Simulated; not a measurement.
# How glassy 60SiO2-40Na2O (mol %) changes with density

How do energy, pressure, forces, levels, charges and cost follow the density?

Computed with an electronic-structure code: Kohn-Sham DFT, r2SCAN, PAW (set soft_2). Every run is a single point, with the atoms held where the recipe put them (cutoff of the plane-wave runs 500 eV, fixed occupations).

First member: 195 atoms (39 Si, 52 Na, 104 O) placed at random at 2.24 g/cm³, melted at 4000 K for 10 ps at fixed volume with the Morse and Coulomb pair potential with partial charges (Pedone, Malavasi, Menziani, Cormack and Segre, J. Phys. Chem. B 110, 11780 (2006)). Quenched from 4000 K to 300 K at 20 K/ps and fixed volume, held 5 ps.

Last member: 195 atoms (39 Si, 52 Na, 104 O) placed at random at 2.99 g/cm³, melted at 4000 K for 10 ps at fixed volume with the Morse and Coulomb pair potential with partial charges (Pedone, Malavasi, Menziani, Cormack and Segre, J. Phys. Chem. B 110, 11780 (2006)). Quenched from 4000 K to 300 K at 20 K/ps and fixed volume, held 5 ps.

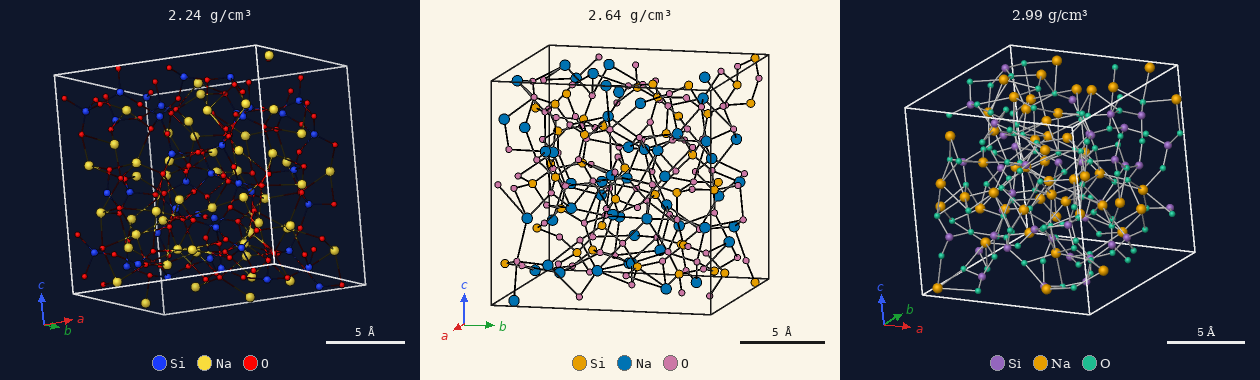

Three members of the series, labelled by density. Bonds to atoms that aren't drawn are left out. Some periodic images of atoms are drawn too.

The members:

| density (g/cm³) | reduced formula | atoms | valence electrons | k-mesh | basis | density (g/cm³) |
| --- | --- | --- | --- | --- | --- | --- |
| 2.244 | Na4Si3O8 | 195 | 1248 | 1×1×1 | plane waves | 2.24 |
| 2.368 | Na4Si3O8 | 195 | 1248 | 1×1×1 | plane waves | 2.37 |
| 2.493 | Na4Si3O8 | 195 | 1248 | 1×1×1 | plane waves | 2.49 |
| 2.643 | Na4Si3O8 | 195 | 1248 | 1×1×1 | plane waves | 2.64 |
| 2.792 | Na4Si3O8 | 195 | 1248 | 1×1×1 | plane waves | 2.79 |
| 2.992 | Na4Si3O8 | 195 | 1248 | 1×1×1 | plane waves | 2.99 |

Each cell is one sample from a classical run, so sample-to-sample scatter enters every column; pressures lack the kinetic term.

The input of the first member, without its atom lines; other members have their own cell and atoms, and may differ in mesh, basis and outputs:

```yaml
crystal:
  lattice:
    - [14.3036, 0.0, 0.0]
    - [0.0, 14.3036, 0.0]
    - [0.0, 0.0, 14.3036]
  atoms:
    [... 195 lines ...]
kpoints:
  mp_grid: { grid: [1, 1, 1] }
hamiltonian:
  xc: r2scan
scf:
  occupations: { method: fixed }
output:
  forces: true
  stress: true
  populations: true
  dos:
    method: { smearing: { sigma: 0.1 } }
    de: 0.1
    projected: { site_lists: { Na: [Na], O: [O], Si: [Si] } }
  eigenvalues: true
  write_density: true
  write_potential: true
  volumetric_format: npy
```

Q: What do these runs give, and what do they cost?

Results; charges are mean Löwdin charges in e:

```
density (g/cm³)  energy less the first member's (meV/atom)  pressure (GPa)  r.m.s. force (eV/Å)  gap (eV)  q(Na)  q(Si)   q(O)
          2.244                                        0.0          -0.265                 1.17                2.84  +0.81  +1.73  -0.94
          2.368                                       -5.9           0.973                 1.27                2.28  +0.80  +1.73  -0.94
          2.493                                        8.6            1.86                 1.23                2.72  +0.80  +1.73  -0.94
          2.643                                       -4.2            3.97                 1.24                2.56  +0.80  +1.73  -0.94
          2.792                                       20.5            6.21                 1.27                3.28  +0.80  +1.73  -0.94
          2.992                                       52.7            9.45                 1.33                3.58  +0.80  +1.73  -0.94
```

The gap is that between the highest filled and lowest empty Kohn-Sham level on the run's k-points; tail or defect levels can set it, and semilocal functionals tend to put gaps under measured ones. Atoms aren't relaxed at this level, so pressure against density here is no equation of state. The projection misses up to 0.058 e an atom, so the charges add up to more than the cell's charge.

Bonds in each cell, which the recipe sets and DFT didn't move; cutoffs follow each cell's own g(r) within set bounds (mean length in Å, and neighbours of the second kind about the first):

```
density (g/cm³)  Na-O length  Na-O count  O-Si length  O-Si count
          2.244        2.546        4.44        1.618        1.50
          2.368        2.514        4.69        1.620        1.50
          2.493        2.546        5.13        1.615        1.50
          2.643        2.436        4.40        1.613        1.50
          2.792        2.434        4.85        1.610        1.50
          2.992        2.436        5.50        1.609        1.50
```

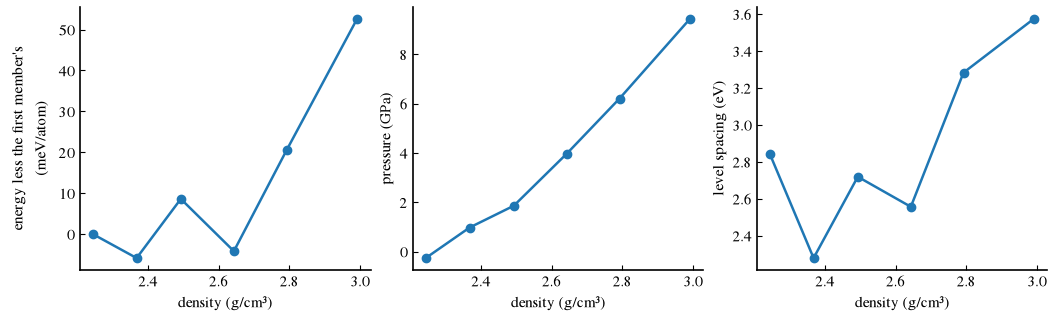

Results against density.

Cost on 8 threads of Arm Neoverse V2, shared host:

```csv
density (g/cm³),atoms,basis,k-mesh,SCF cycles,time,host memory (GiB)
2.244,195,plane waves,1×1×1,10,2 min,9.7
2.368,195,plane waves,1×1×1,10,1.9 min,9.5
2.493,195,plane waves,1×1×1,10,1.9 min,9.2
2.643,195,plane waves,1×1×1,10,1.7 min,8.3
2.792,195,plane waves,1×1×1,9,96 s,8.1
2.992,195,plane waves,1×1×1,9,87 s,7.4
```

Times include the outputs that each run asked for, on hosts shared with other jobs.

**Reading.** The energy against the first member is lowest at 2.37 g/cm³ (-5.9 meV/atom) and highest at 2.99 g/cm³ (52.7 meV/atom); each member is a single configuration. The gap is lowest at 2.37 g/cm³ (2.28 eV) and highest at 2.99 g/cm³ (3.58 eV); in single samples it varies with the configuration. The pressure goes steadily from -0.27 GPa at 2.24 to 9.5 GPa at 2.99 g/cm³.

Caveats: The quench rate of 20 K/ps is many orders above laboratory rates, so the cell is likely richer in defects and strain than a real sample. The network of bonds at the start is that of the classical potential that made the cell, and needn't be the one that DFT or experiment would give. The cells aren't relaxed by DFT, which could reorder their energies.

[Logs are printed without paths, hosts, clocks, repeated set-up lines and the standing remarks that a program may print on its own settings, such as how far it seeks lower states.]

[Hosts, paths, dates, database ids (printed as entryN), source tags and the programs' standing remarks are cut or masked in the printed files.]
